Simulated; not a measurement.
# Direct or indirect: BeSe (F-43m)

```
CELL_PARAMETERS angstrom
0.00000 2.53500 2.53500
2.53500 0.00000 2.53500
2.53500 2.53500 0.00000
ATOMIC_POSITIONS crystal
Se 0.75000 0.75000 0.75000
Be 0.00000 0.00000 0.00000
```

Method: PBE, independent particles, without spin-orbit coupling, line width 0.1 eV (Gaussian). The band structure gives a fundamental gap of 2.54 eV. The spectrum of vertical transitions near the edge:

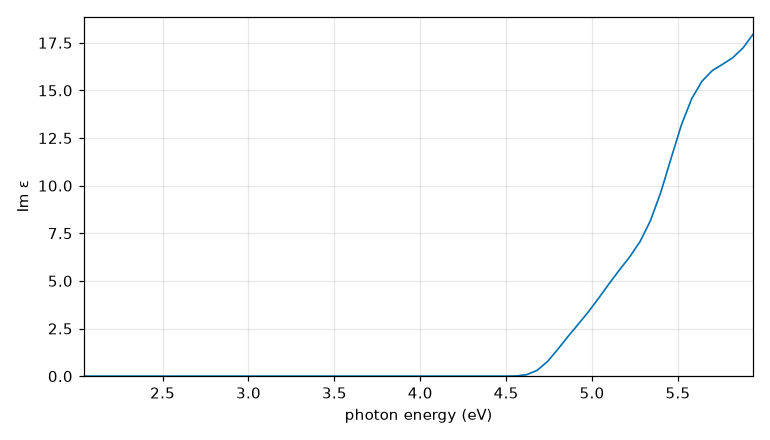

Is the gap direct or indirect, and about where do vertical transitions set in?

Indirect, by the band path, whose least direct gap is 4.69 eV. The curves fit this: they stay near zero above 2.54 eV and rise only from about 4.7 eV, though a forbidden direct transition would look alike. Lines are broadened by 0.1 eV, which spreads the edge, and phonons, which would give weak absorption from the fundamental gap up, are left out.

What the underlying runs cost (PBE, BeSe, 2 atoms, k-mesh 8×8×8, cutoff 420 eV), all on 4 threads of AMD EPYC (Zen 3), shared host:

| run | dense mesh | wall time |
| --- | --- | --- |
| SCF and bands | – | 4.1 s |
| SCF and optical response | 8×8×8 | 11 s |

[Logs are printed without paths, hosts, clocks, repeated set-up lines and the standing remarks that a program may print on its own settings, such as how far it seeks lower states.]
